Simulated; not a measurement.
# Tb2N: from a guess to a relaxed structure

The task: take a trial cell of Tb2N to zero force and stress.

Method: DFT PBE, scalar-relativistic, plane waves, PAW; 4f electrons in the core of a trivalent norm-conserving potential.

## Step 1: Starting point

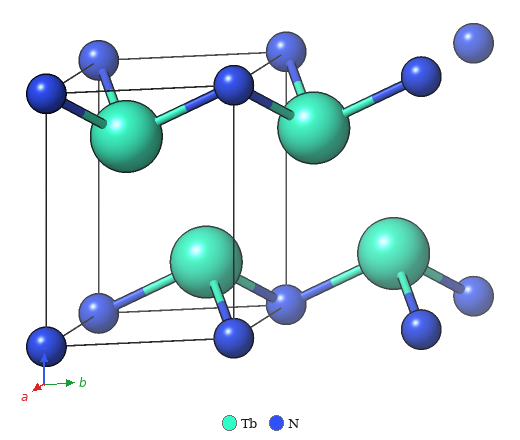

The starting structure, seen slightly off an axis (terbium teal, nitrogen blue). 1×2×1 cells are drawn. Atoms on the faces are drawn again on the opposite ones.

Coordinates:

```cif
data_structure
_symmetry_space_group_name_H-M 'P 1'
_symmetry_Int_Tables_number 1
_cell_length_a 3.8316
_cell_length_b 3.8316
_cell_length_c 5.0942
_cell_angle_alpha 90.000
_cell_angle_beta 90.000
_cell_angle_gamma 120.000
_cell_volume 64.77
loop_
_atom_site_label
_atom_site_type_symbol
_atom_site_fract_x
_atom_site_fract_y
_atom_site_fract_z
_atom_site_occupancy
Tb1 Tb 0.66667 0.33333 0.77590 1
Tb2 Tb 0.33333 0.66667 0.22410 1
N1 N 0.00000 0.00000 0.00000 1
```

Recipe of the guess: species swapped into a database cell of PtO2 (P-3m1, No. 164), with N on the Pt sites and Tb on the O sites. Its size is a rough estimate.

## Step 2: The guess as it stands, on a coarse mesh

Input file input.yaml:

```yaml
crystal:
  lattice:
    - [3.83158576, 0.0, 0.0]
    - [-1.91579288, 3.3182506, 0.0]
    - [0.0, 0.0, 5.09419907]
  atoms:
    - { symbol: Tb, position: [0.66666667, 0.33333333, 0.77589977] }
    - { symbol: Tb, position: [0.33333333, 0.66666667, 0.22410023] }
    - { symbol: "N", position: [0.0, 0.0, 0.0] }
basis:
  ecutwfc: 690
kpoints:
  mp_grid: { grid: [6, 6, 4] }
hamiltonian:
  xc: pbe
  pseudopotentials:
    kind: paw
    paw: { Tb: "pseudopotentials/pbe/nc/lanthanide_3plus/Tb.nc.paw" }
scf:
  occupations: { method: gaussian, width: 0.1 }
  lower_state_search: "off"
output:
  forces: true
  stress: true
  eigenvalues: true
```

Run with:

```bash
$ dft run input.yaml --threads 1 --pin off --max-ram 2560MiB --backend cpu --events-out ev --progress --plain --runs-dir out
```

Standard output, shortened:

```text
Warning: RAYON_NUM_THREADS=1 ignored (pool sized by the plan → 1); use --threads N
Tb: read from a norm-conserving record beside PAW files; such a site has no one-centre terms, and under a hybrid no exact exchange with its core (scaled_semilocal), whatever hamiltonian.pseudopotentials.frozen_core_exchange says
[...]
Pseudopotentials: kind: paw
Pseudopotential: Tb, nc, valence charge 11, recommended cutoff 680.284656 eV (normal), <dir>
Pseudopotential: N, paw, valence charge 5, recommended cutoff 420 eV (normal), N.paw
Functional definition: PBE
[...]
Crystal: 3 atoms, lattice volume = 64.768 Å³
Basis set: ecut = 690 eV, 2667 PW (Γ), exchange–correlation on 72×72×90 points (8 copies of the dense FFT grid, shifted against one another)
[...]
Free energy (F): -2707.024424 eV
[...]
E sigma→0 (E₀):  -2707.017129 eV
Entropy (-TS):   -0.014590 eV (-4.863 meV/atom)
Fermi energy:    11.210314 eV
[...]
--- Forces (eV/Å), atoms counted from 1 ---
  atom   1  Tb     0.00000000     0.00000000    -0.14933939
  atom   2  Tb     0.00000000    -0.00000000     0.14933939
  atom   3  N     -0.00000000     0.00000000     0.00000000
[...]
--- Stress (GPa, compression-positive) ---
       -8.553761       0.000000      -0.000000
        0.000000      -8.553761      -0.000000
       -0.000000      -0.000000      12.459768
  P = ⅓ Tr σ = -1.5493 GPa (-15.493 kbar)
--- Band table (eV; the first three rows and the last of 24) ---
  k-point 0: bands = ["-34.3967", "-34.2348", "-11.7825", "-11.0739", "-11.0739", "-10.7939", "-10.7939", "-10.6573", "-2.1356", "7.1077", "7.8017", "7.8017", "8.7209", "12.8924", "12.8924", "13.1470", "14.1491", "14.1491"]
[...]
```

Run time: 6.9 s. Hardware: 1 thread of Intel Xeon at 2.50GHz (Skylake/Cascade Lake), shared host; peak memory 0.36 GiB.

From the probe: pressure -1.5 GPa, largest force 0.15 eV/Å, gap on this mesh none (metal). The relaxation goes to the converged mesh at once.

(Part 1 of 3 ends here.)
